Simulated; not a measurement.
# The substitutional impurity Au_Al in Al2O3 (R-3c) at charge +1

Aim: the structure, spin and electronic states of Au_Al in Al2O3 (R-3c) with charge +1. The model is a cell of 80 host atoms with 1 Al taken out and 1 Au put in.

Main program and level: unnamed code; plane-wave PAW DFT, PBEsol; relaxation and single points of a defect supercell at fixed charge in a uniform background.

## (1) Starting point

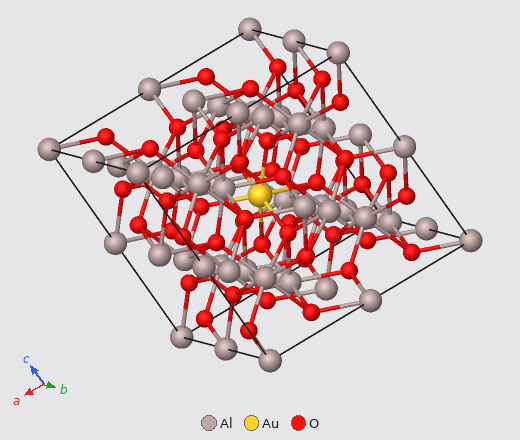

Start, viewed slightly off an axis; aluminium light grey, gold yellow, oxygen red. Bonds to atoms that aren't drawn are left out. Some periodic images of atoms are drawn too.

The cell holds 80 atoms: 31 Al, 1 Au and 48 O. Cell: a = 10.278 Å, b = 10.278 Å, c = 10.278 Å, α = 55.3°, β = 55.3°, γ = 55.3°. It derives from Al2O3 (space group R-3c). Nearest the centre at fractional (0.426, 0.426, 0.426): Au2 at 0.00 Å, O49 at 1.86 Å, O20 at 1.86 Å, O26 at 1.86 Å, O47 at 1.97 Å, O25 at 1.97 Å, O18 at 1.97 Å, Al1 at 2.66 Å. The cell carries charge +1.

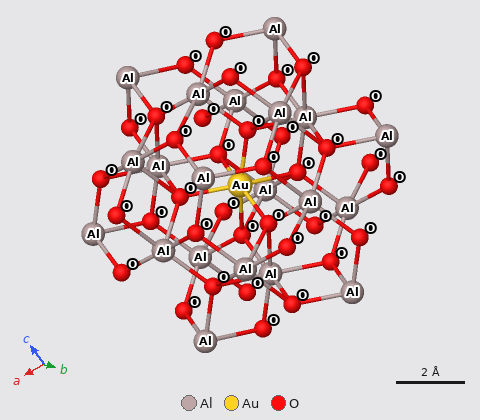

The atoms within 5 Å of the centre.

The host's dielectric constants go in as inputs: (3.29, 3.29, 3.26) for the electrons alone, (9.66, 9.66, 11.75) with the ions, from a response run on this crystal (DFPT, PBEsol) at that run's own cell.

The cell's shortest repeat is 9.5 Å.

Spin is on, and the cell's moment is fixed at 3 μB.

## (2) Relaxation, PBEsol

Random displacements of about 0.05 Å break the site symmetry at the start, so that the relaxation can reach a distorted minimum if there is one. Forces are taken at one point at (¼, ¼, ¼). The cell holds 1 electron fewer than the neutral one, with a uniform background that keeps it neutral on the whole. The moment is locked at 3 μB to get this spin state; other moments, where tried, are runs of their own.

qp1_M3.relax/input.yaml

```yaml
crystal:
  lattice:
    - [4.77330533, 2.75586912, 8.67524507]
    - [-4.77330533, 2.75586912, 8.67524507]
    - [0.0, -5.51173823, 8.67524507]
  atoms:
    - { symbol: Al, position: [0.3239766, 0.3239766, 0.3239766] }
    - { symbol: Au, position: [0.4260234, 0.4260234, 0.4260234] }
    - { symbol: Al, position: [0.0739766, 0.0739766, 0.0739766] }
    - { symbol: Al, position: [0.1760234, 0.1760234, 0.1760234] }
    - { symbol: O, position: [0.22208415, 0.02791585, 0.375] }
    - { symbol: O, position: [0.47208415, 0.125, 0.27791585] }
    - { symbol: O, position: [0.02791585, 0.375, 0.22208415] }
    - { symbol: O, position: [0.375, 0.22208415, 0.02791585] }
    - { symbol: O, position: [0.125, 0.27791585, 0.47208415] }
    - { symbol: O, position: [0.27791585, 0.47208415, 0.125] }
    - { symbol: Al, position: [0.3239766, 0.3239766, 0.8239766] }
    - { symbol: Al, position: [0.4260234, 0.4260234, 0.9260234] }
    - { symbol: Al, position: [0.0739766, 0.0739766, 0.5739766] }
    - { symbol: Al, position: [0.1760234, 0.1760234, 0.6760234] }
    - { symbol: O, position: [0.22208415, 0.02791585, 0.875] }
    - { symbol: O, position: [0.47208415, 0.125, 0.77791585] }
    - { symbol: O, position: [0.02791585, 0.375, 0.72208415] }
    - { symbol: O, position: [0.375, 0.22208415, 0.52791585] }
    - { symbol: O, position: [0.125, 0.27791585, 0.97208415] }
    - { symbol: O, position: [0.27791585, 0.47208415, 0.625] }
    - { symbol: Al, position: [0.3239766, 0.8239766, 0.3239766] }
    - { symbol: Al, position: [0.4260234, 0.9260234, 0.4260234] }
    - { symbol: Al, position: [0.0739766, 0.5739766, 0.0739766] }
    - { symbol: Al, position: [0.1760234, 0.6760234, 0.1760234] }
    - { symbol: O, position: [0.22208415, 0.52791585, 0.375] }
    - { symbol: O, position: [0.47208415, 0.625, 0.27791585] }
    - { symbol: O, position: [0.02791585, 0.875, 0.22208415] }
    - { symbol: O, position: [0.375, 0.72208415, 0.02791585] }
    - { symbol: O, position: [0.125, 0.77791585, 0.47208415] }
    - { symbol: O, position: [0.27791585, 0.97208415, 0.125] }
    - { symbol: Al, position: [0.3239766, 0.8239766, 0.8239766] }
    - { symbol: Al, position: [0.4260234, 0.9260234, 0.9260234] }
    - { symbol: Al, position: [0.0739766, 0.5739766, 0.5739766] }
    - { symbol: Al, position: [0.1760234, 0.6760234, 0.6760234] }
    - { symbol: O, position: [0.22208415, 0.52791585, 0.875] }
    - { symbol: O, position: [0.47208415, 0.625, 0.77791585] }
    - { symbol: O, position: [0.02791585, 0.875, 0.72208415] }
    - { symbol: O, position: [0.375, 0.72208415, 0.52791585] }
    - { symbol: O, position: [0.125, 0.77791585, 0.97208415] }
    - { symbol: O, position: [0.27791585, 0.97208415, 0.625] }
    - { symbol: Al, position: [0.8239766, 0.3239766, 0.3239766] }
    - { symbol: Al, position: [0.9260234, 0.4260234, 0.4260234] }
    - { symbol: Al, position: [0.5739766, 0.0739766, 0.0739766] }
    - { symbol: Al, position: [0.6760234, 0.1760234, 0.1760234] }
    - { symbol: O, position: [0.72208415, 0.02791585, 0.375] }
    - { symbol: O, position: [0.97208415, 0.125, 0.27791585] }
    - { symbol: O, position: [0.52791585, 0.375, 0.22208415] }
    - { symbol: O, position: [0.875, 0.22208415, 0.02791585] }
    - { symbol: O, position: [0.625, 0.27791585, 0.47208415] }
    - { symbol: O, position: [0.77791585, 0.47208415, 0.125] }
    - { symbol: Al, position: [0.8239766, 0.3239766, 0.8239766] }
    - { symbol: Al, position: [0.9260234, 0.4260234, 0.9260234] }
    - { symbol: Al, position: [0.5739766, 0.0739766, 0.5739766] }
    - { symbol: Al, position: [0.6760234, 0.1760234, 0.6760234] }
    - { symbol: O, position: [0.72208415, 0.02791585, 0.875] }
    - { symbol: O, position: [0.97208415, 0.125, 0.77791585] }
    - { symbol: O, position: [0.52791585, 0.375, 0.72208415] }
    - { symbol: O, position: [0.875, 0.22208415, 0.52791585] }
    - { symbol: O, position: [0.625, 0.27791585, 0.97208415] }
    - { symbol: O, position: [0.77791585, 0.47208415, 0.625] }
    - { symbol: Al, position: [0.8239766, 0.8239766, 0.3239766] }
    - { symbol: Al, position: [0.9260234, 0.9260234, 0.4260234] }
    - { symbol: Al, position: [0.5739766, 0.5739766, 0.0739766] }
    - { symbol: Al, position: [0.6760234, 0.6760234, 0.1760234] }
    - { symbol: O, position: [0.72208415, 0.52791585, 0.375] }
    - { symbol: O, position: [0.97208415, 0.625, 0.27791585] }
    - { symbol: O, position: [0.52791585, 0.875, 0.22208415] }
    - { symbol: O, position: [0.875, 0.72208415, 0.02791585] }
    - { symbol: O, position: [0.625, 0.77791585, 0.47208415] }
    - { symbol: O, position: [0.77791585, 0.97208415, 0.125] }
    - { symbol: Al, position: [0.8239766, 0.8239766, 0.8239766] }
    - { symbol: Al, position: [0.9260234, 0.9260234, 0.9260234] }
    - { symbol: Al, position: [0.5739766, 0.5739766, 0.5739766] }
    - { symbol: Al, position: [0.6760234, 0.6760234, 0.6760234] }
    - { symbol: O, position: [0.72208415, 0.52791585, 0.875] }
    - { symbol: O, position: [0.97208415, 0.625, 0.77791585] }
    - { symbol: O, position: [0.52791585, 0.875, 0.72208415] }
    - { symbol: O, position: [0.875, 0.72208415, 0.52791585] }
    - { symbol: O, position: [0.625, 0.77791585, 0.97208415] }
    - { symbol: O, position: [0.77791585, 0.97208415, 0.625] }
  host:
    repeats: [2, 2, 2]
    atoms:
      - { symbol: Al, position: [0.6479532, 0.6479532, 0.6479532] }
      - { symbol: Al, position: [0.8520468, 0.8520468, 0.8520468] }
      # ... 8 more atoms of the perfect host
total_charge: 1
basis:
  ecutwfc: 420
  xc_grid: 2
hamiltonian:
  xc: pbesol
  pseudopotentials: { kind: paw, paw: { folder: soft_1 }, xc_functional: pbe }
kpoints:
  mp_grid: { grid: [1, 1, 1], shift: [0.25, 0.25, 0.25] }
magnetization:
  spin_polarized: true
  initial_magnetization: 3
  spin_locking: { lock_magnetization: hard }
scf:
  occupations: { method: fixed }
  max_iter: 60
output:
  forces: true
  charged_corrections:
    epsilon: [3.29, 3.29, 3.26]
    static_epsilon: [9.66, 9.66, 11.75]
    defect_position: [0.426023, 0.426023, 0.426023]
relax:
  f_tol: 0.02
  max_steps: 80
  random_displacement: { amplitude: 0.05, seed: 2355 }
checkpoint:
  write: "../qp1_M3.relax.run"
  compress: false
  write_wavefunctions: true
  write_every: 100000
```

On the command line:

```console
$ dft run input.yaml --threads 4 --pin off --max-ram 7536MiB --backend cpu --events-out ev --progress --plain --runs-dir out
```

Numbers of over 12 decimals in the logs are rounded to 6 here.

The log of the run:

```text
[... repeated set-up lines and file paths are left out, and long positions are rounded to six places ...]
Engine: dft, aarch64-unknown-linux-gnu
Pseudopotentials: kind: paw
Pseudopotential: Al, paw, valence charge 3, recommended cutoff 420 eV (normal), soft_1/Al.paw
Pseudopotential: Au, paw, valence charge 19, recommended cutoff 420 eV (normal), soft_1/Au.paw
Pseudopotential: O, paw, valence charge 6, recommended cutoff 420 eV (normal), soft_1/O.paw
Functional definition: PBEsol
  exchange = pbesol_x
  correlation = pbesol_c
Crystal: 80 atoms, lattice volume = 684.717 Å³
Basis set: ecut = 420 eV, 13355 PW (Γ), exchange–correlation on 144×144×144 points (8 copies of the dense FFT grid, shifted against one another)
Bands: 281, of which v1, the nominal top of the filled ones, is band 200 counted from 1 (199 counted from 0)
Symmetry: 1 space group operations
k-points: 1
Non-local potential: Al, projectors of the file, l = 0: 2, l = 1: 2, l = 2: 1
Non-local potential: Au, projectors of the file, l = 0: 3, l = 1: 2, l = 2: 2, l = 3: 1
Non-local potential: O, projectors of the file, l = 0: 2, l = 1: 2, l = 2: 1
PAW form: soft (Blöchl's): semilocal exchange-correlation on the pseudo side does not see the compensation charge
PAW frozen core: Al, regenerated for the run's functional, and the local potential with it (the file was generated under x = pbe(κ = 0.804, μ = 0.219515), c = pbe(β = 0.066725))
PAW frozen core: Au, regenerated for the run's functional, and the local potential with it (the file was generated under x = pbe(κ = 0.804, μ = 0.219515), c = pbe(β = 0.066725))
PAW frozen core: O, regenerated for the run's functional, and the local potential with it (the file was generated under x = pbe(κ = 0.804, μ = 0.219515), c = pbe(β = 0.066725))
PAW one-centre angular grid: Al, 110 points (default); XC on 64 Gauss nodes
PAW one-centre angular grid: Au, 590 points (default); XC on 64 Gauss nodes
PAW one-centre angular grid: O, 110 points (default); XC on 64 Gauss nodes
Initial density: superposition of atomic densities (chi_scale 0.1, normalization cell, long waves kept (reshape's long-wave potential 0.04 eV rms))
Starting moments: Σ|m| = 3 μB on 80 of 80 sites
Initial wavefunctions: pseudopotential atomic-orbital guess
Functional: x = pbesol(κ = 0.804, μ = 0.123457), c = pbesol(β = 0.046)
SCF iter   1: F=—  HF=-56336.625705 eV  |F-HF|=—  |Δ(HF+E_count)|=         —  Δρ=6.97e-2 (↑6.18e-2 ↓6.97e-2)  dr2=1.08e2  dr2_m=2.30e0  M=3.000 μB ∫|m|=3.052 μB  β_m=0.30  ethr=3.10e-3  ⟨swp⟩=5.0  Hψ=1692  notcnv=0  defer=156
preconditioner: auto → Resta (q_TF=auto, 2.493 Å⁻¹)  ε∞=3.4  [insulator: Δε(μ)=0.144 eV  Ē_g=18.156 eV  n_scr=174 (ndim 8)  ℏωp=28.1 eV  f_vac=0.000  ε∞_Penn≈3.4]
spin=Collinear: Resta preconditioning applied to the charge; magnetization (m = ρ↑ − ρ↓) channel mixes plain (no charge-response kernel on spin).
SCF iter   2: F=—  HF=-56313.683288 eV  |F-HF|=—  |Δ(HF+E_count)|=    2.29e1  Δρ=3.33e-2 (↑3.08e-2 ↓3.33e-2)  dr2=2.53e1  dr2_m=8.83e-1  M=3.000 μB ∫|m|=3.034 μB  β_m=0.43  ethr=3.10e-3  ⟨swp⟩=2.5  Hψ=954  notcnv=0  defer=159
SCF iter   3: F=—  HF=-56307.142255 eV  |F-HF|=—  |Δ(HF+E_count)|=    6.54e0  Δρ=1.37e-2 (↑1.37e-2 ↓1.37e-2)  dr2=2.39e0  dr2_m=1.09e-1  M=3.000 μB ∫|m|=3.033 μB  β_m=0.65  ethr=3.10e-3  ⟨swp⟩=2.0  Hψ=870  notcnv=0  defer=158
SCF iter   4: F=—  HF=-56306.920784 eV  |F-HF|=—  |Δ(HF+E_count)|=   2.21e-1  Δρ=1.13e-2 (↑4.34e-3 ↓1.13e-2)  dr2=1.35e0  dr2_m=1.15e-1  M=3.000 μB ∫|m|=3.080 μB  β_m=0.52  ethr=5.98e-4  ⟨swp⟩=2.5  Hψ=923  notcnv=0  defer=159
SCF iter   5: F=—  HF=-56306.703566 eV  |F-HF|=—  |Δ(HF+E_count)|=   2.17e-1  Δρ=2.88e-3 (↑1.16e-3 ↓2.88e-3)  dr2=6.03e-2  dr2_m=1.14e-2  M=3.000 μB ∫|m|=3.077 μB  β_m=0.62  ethr=3.38e-4  ⟨swp⟩=3.0  Hψ=803  notcnv=0  defer=159
SCF iter   6: F=—  HF=-56306.711599 eV  |F-HF|=—  |Δ(HF+E_count)|=   8.03e-3  Δρ=3.60e-3 (↑7.92e-4 ↓3.60e-3)  dr2=9.50e-2  dr2_m=1.68e-2  M=3.000 μB ∫|m|=3.080 μB  β_m=0.62  ethr=1.51e-5  ⟨swp⟩=3.0  Hψ=897  notcnv=0  defer=159
SCF iter   7: F=—  HF=-56306.707455 eV  |F-HF|=—  |Δ(HF+E_count)|=   4.14e-3  Δρ=1.88e-3 (↑3.65e-4 ↓1.88e-3)  dr2=2.43e-2  dr2_m=5.11e-3  M=3.000 μB ∫|m|=3.082 μB  β_m=0.58  ethr=1.51e-5  ⟨swp⟩=3.0  Hψ=803  notcnv=0  defer=159
SCF iter   8: F=—  HF=-56306.706754 eV  |F-HF|=—  |Δ(HF+E_count)|=   7.01e-4  Δρ=4.40e-4 (↑1.87e-4 ↓4.40e-4)  dr2=1.76e-3  dr2_m=2.21e-4  M=3.000 μB ∫|m|=3.082 μB  β_m=0.54  ethr=6.09e-6  ⟨swp⟩=2.0  Hψ=504  notcnv=0  defer=159
SCF iter   9: F=—  HF=-56306.707365 eV  |F-HF|=—  |Δ(HF+E_count)|=   6.11e-4  Δρ=3.63e-4 (↑7.53e-5 ↓3.63e-4)  dr2=7.20e-4  dr2_m=1.88e-4  M=3.000 μB ∫|m|=3.083 μB  β_m=0.77  ethr=4.41e-7  ⟨swp⟩=2.0  Hψ=882  notcnv=0  defer=158
SCF iter  10: F=—  HF=-56306.707429 eV  |F-HF|=—  |Δ(HF+E_count)|=   6.39e-5  Δρ=9.99e-5 (↑6.70e-5 ↓9.99e-5)  dr2=1.53e-4  dr2_m=6.28e-6  M=3.000 μB ∫|m|=3.083 μB  β_m=0.62  ethr=1.81e-7  ⟨swp⟩=2.0  Hψ=753  notcnv=0  defer=158
SCF iter  11: F=—  HF=-56306.707413 eV  |F-HF|=—  |Δ(HF+E_count)|=   1.64e-5  Δρ=1.01e-4 (↑1.29e-5 ↓1.01e-4)  dr2=5.96e-5  dr2_m=1.49e-5  M=3.000 μB ∫|m|=3.083 μB  β_m=0.70  ethr=3.84e-8  ⟨swp⟩=2.0  Hψ=804  notcnv=0  defer=158
[...]
relax step   3: F+E_penalty+E_count = -56312.35856623 eV  Δ(F+E_penalty+E_count) = -9.379e-1 eV  max|allowed force component| = 7.741e-1 eV/Å  Δτ_max = 0.1262 Å  (16 SCF iters, dr2 threshold 1.00e-4 eV, accepted)
relax step   4: F+E_penalty+E_count = -56312.55141109 eV  Δ(F+E_penalty+E_count) = -1.928e-1 eV  max|allowed force component| = 1.926e-1 eV/Å  Δτ_max = 0.0656 Å  (13 SCF iters, dr2 threshold 3.82e-5 eV, accepted)
relax step   5: F+E_penalty+E_count = -56312.56737001 eV  Δ(F+E_penalty+E_count) = -1.596e-2 eV  max|allowed force component| = 6.188e-2 eV/Å  Δτ_max = 0.0141 Å  (10 SCF iters, dr2 threshold 2.32e-6 eV, accepted)
relax step   6: F+E_penalty+E_count = -56312.56164444 eV  Δ(F+E_penalty+E_count) = +5.726e-3 eV  max|allowed force component| = 1.758e-1 eV/Å  Δτ_max = 0.0267 Å  (10 SCF iters, rejected (line search))
relax step   7: F+E_penalty+E_count = -56312.57014845 eV  Δ(F+E_penalty+E_count) = -2.778e-3 eV  max|allowed force component| = 4.328e-2 eV/Å  Δτ_max = 0.0078 Å  (14 SCF iters, accepted)
relax step   8: F+E_penalty+E_count = -56312.57010013 eV  Δ(F+E_penalty+E_count) = +4.832e-5 eV  max|allowed force component| = 4.226e-2 eV/Å  Δτ_max = 0.0101 Å  (12 SCF iters, rejected (line search))
[...]
relax step   9: F+E_penalty+E_count = -56312.57089747 eV  Δ(F+E_penalty+E_count) = -7.490e-4 eV  max|allowed force component| = 1.309e-2 eV/Å  Δτ_max = 0.0050 Å  (9 SCF iters, accepted)
NSCF: frozen V_eff on 1 k-points
the band table was solved once a step of the walk had ended and its energy, with any forces and stress, was formed, with the checks that follow a solve (2891 applications of the Hamiltonian). They found nothing against the state; [...]
SCF converged after 9 iterations
Stability checked in part: among states of this total moment the steps that led to this state did not find it unstable. No probe was made; neither looks for a lower state of another moment (fixed_total_moment; see scf.lower_state_search)
Magnetization: 3.0000 μB (201.0000 up, 198.0000 down)
Absolute magnetization: 3.1561 μB (∫|ρ↑−ρ↓|, with the PAW one-centre terms)
Spin contamination: 0.0031 ħ² per cell (⟨S²⟩ above its minimum at these occupations)
Per-site moments (μB) at R_I (Å): [(-0.00131148, 0.765467), (0.832957, 0.843252), (-8.304295399312112e-5, 0.765161), [... 77 left out ...]
Free energy (F): -56312.570897 eV
Harris-Foulkes:  -56312.570897 eV  (|F-HF|=1.75e-10)
Internal energy: -56312.570897 eV  (E = F + TS)
E sigma→0 (E₀):  -56312.570897 eV
Fermi energy:    8.714536 (↑ 9.564703, ↓ 7.838371) eV
--- Per-component energies (eV) ---
  E_band       = 129.387719
  E_kinetic    = 9631.747539
  E_local      = -18840.600411  (includes V_loc(G=0)·N_el)
  E_nonlocal   = 2922.482071
  E_hartree    = 7331.548032
  E_xc         = -4845.148663
  E_vxc        = -5630.929321  (∫ρ·V_xc dr)
  E_paw        = -31310.294118  (= ΣΔE_a)
  E_vpaw       = -2616.450332  (= ΣTr[D̂ρ^β])
  E_aug_tail   = 0.039648  (compensation charges beyond the density's cutoff)
  E_ewald      = -21204.941652
  E_core_change = 2.596658  (= ΣΔE_core)
  E_smearing   = -0.000000  (= −TS)
  E_closure    = -0.000000  (closes the sum)
  E_deformation_potential = 18.821136  (in the stress; not in F)
  Σ components = -56312.570897   (vs F -56312.570897, Δ=0.00e0)
--- Forces (eV/Å), atoms counted from 1 ---
  atom   1  Al    -0.00097215    -0.00396278    -0.00004824
  atom   2  Au     0.00275317     0.00398075    -0.00884580
  [... 15 atoms left out ...]
  atom  18  O     -0.00260473     0.00365495     0.00424947
  [... 1 atom left out ...]
  atom  20  O     -0.00701626    -0.00609657     0.00589364
  [... 4 atoms left out ...]
  atom  25  O      0.00181379     0.00647093    -0.00179601
  atom  26  O      0.00002978    -0.01109259     0.01019471
  [... 20 atoms left out ...]
  atom  47  O      0.00626311     0.00123568    -0.01207789
  [... 1 atom left out ...]
  atom  49  O      0.00136686    -0.00414005    -0.00193073
  [... 3 atoms left out ...]
  atom  53  Al    -0.00170036    -0.00142408    -0.00718185
  [... 9 atoms left out ...]
  atom  63  Al    -0.00061362     0.00457361     0.00873343
  [... 17 atoms left out ...]
  max |Σ_I F_I| component: 1.79e-5 eV/Å
--- Charged-cell corrections in eV (Makov–Payne, q = +1.000 e, ε = [9.660, 9.660, 11.750]) ---
  F (periodic)     = -56312.570897  (uncorrected; the corrections below are reported, never added to it)
  E_corr1          = +0.228800  (monopole, q²α_M/2ε̄L, of the cell on which ε is isotropic)
  F Makov-Payne    = -56312.342098  (F + E_corr1; no measured alignment; for a localised charge, not one spread in a band: unchecked)
  no potential alignment in this run, which stands beside a crystal: run the host's input off dft write-host-input, and read the two finished runs by dft place-levels (neither reads a slab, a wire or a sheet, whose cell leaves a vacuum)
--- Band table (eV) ---
  k-point 0 ↑: bands = ["-97.0344", "-48.4788", "-48.4203", "-48.3612", [... 273 left out ...] "20.9376", "21.0363", "21.0481", "21.1018"]
  k-point 0 ↓: bands = ["-96.4404", "-47.7608", "-47.7223", "-47.6876", [... 273 left out ...] "20.9647", "21.0537", "21.0645", "21.1225"]
--- Relaxed structure (9 steps of the walk, 7 accepted, 0 SCFs on fresh bases) ---
  F+E_penalty+E_count = -56312.57089747 eV   max|allowed force component| = 1.309e-2 eV/Å
  atoms:
    - { symbol: Al, position: [0.322926, 0.323788, 0.322785] }
    - { symbol: Au, position: [0.430833, 0.430842, 0.429553] }
    [... 15 atoms left out ...]
    - { symbol: O, position: [0.378137, 0.204298, 0.529098] }
    [... 1 atom left out ...]
    - { symbol: O, position: [0.254227, 0.470765, 0.651618] }
    [... 4 atoms left out ...]
    - { symbol: O, position: [0.204502, 0.530422, 0.377484] }
    - { symbol: O, position: [0.475653, 0.650730, 0.253300] }
    [... 20 atoms left out ...]
    - { symbol: O, position: [0.529193, 0.378490, 0.204041] }
    [... 1 atom left out ...]
    - { symbol: O, position: [0.651261, 0.255984, 0.474847] }
    [... 3 atoms left out ...]
    - { symbol: Al, position: [0.578373, 0.067526, 0.576247] }
    [... 9 atoms left out ...]
    - { symbol: Al, position: [0.576131, 0.578972, 0.066452] }
    [... 17 atoms left out ...]
```

Wall time 3.6 min (4 threads of Arm Neoverse V1, shared host); peak memory 2.4 GiB.

(Continued in part 2 of 2.)

[Logs are printed without paths, hosts, clocks, repeated set-up lines and the standing remarks that a program may print on its own settings, such as how far it seeks lower states.]

[Hosts, paths, dates, database ids (printed as entryN), source tags and the programs' standing remarks are cut or masked in the printed files.]

[A defect's name tells the site on which it was built; relaxed atoms can leave that site.]

[For some hosts the program warned that the k-mesh of the response run may be too coarse for force constants and the static dielectric constant; such warnings are not shown here.]
